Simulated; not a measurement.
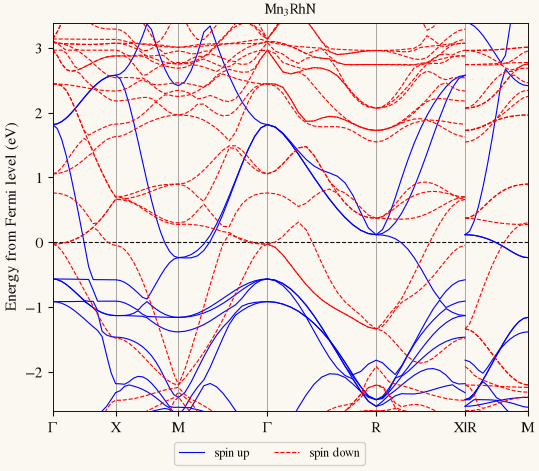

Band structure. Energies are counted from the Fermi level.

> Which Bravais lattice do the labels of the path belong to?

A simple cubic lattice: the path Γ–X–M–Γ–R–X|R–M runs through the special points of its Brillouin zone.

System: Mn$_{3}$RhN, space group Pm-3m (No. 221), 5 atoms in the cell.

```
Mn Rh N
1.0
     4.80416    0.00000    0.00000
     0.00000    4.80416    0.00000
     0.00000    0.00000    4.80416
Mn Rh N
3 1 1
Direct
  0.00000 0.50000 0.50000
  0.50000 0.00000 0.50000
  0.50000 0.50000 0.00000
  0.50000 0.50000 0.50000
  0.00000 0.00000 0.00000
```

DFT r2SCAN, scalar-relativistic, plane waves, PAW, spin-polarised, 8×8×8 k mesh, 500 eV cutoff, Gaussian smearing of 0.1 eV.

> Metal, semiconductor or insulator?

A metal: 2 spin-up and 2 spin-down bands cross the Fermi level along this path.

> On which lines of the path do bands cross the Fermi level?

Bands cross the Fermi level on every line of the path.

The run may have settled in a state above the lowest, so this need not be the ground state.

The r2SCAN single point behind this (5 atoms in its input) needed 4.6 min on one thread of Intel Xeon Platinum 8488C (Sapphire Rapids). Command: `dft run input.yaml --threads 1 --pin off --max-ram 2560MiB --backend cpu --events-out ev --progress --plain --runs-dir out`. The host was shared with other jobs. The program was a development build.
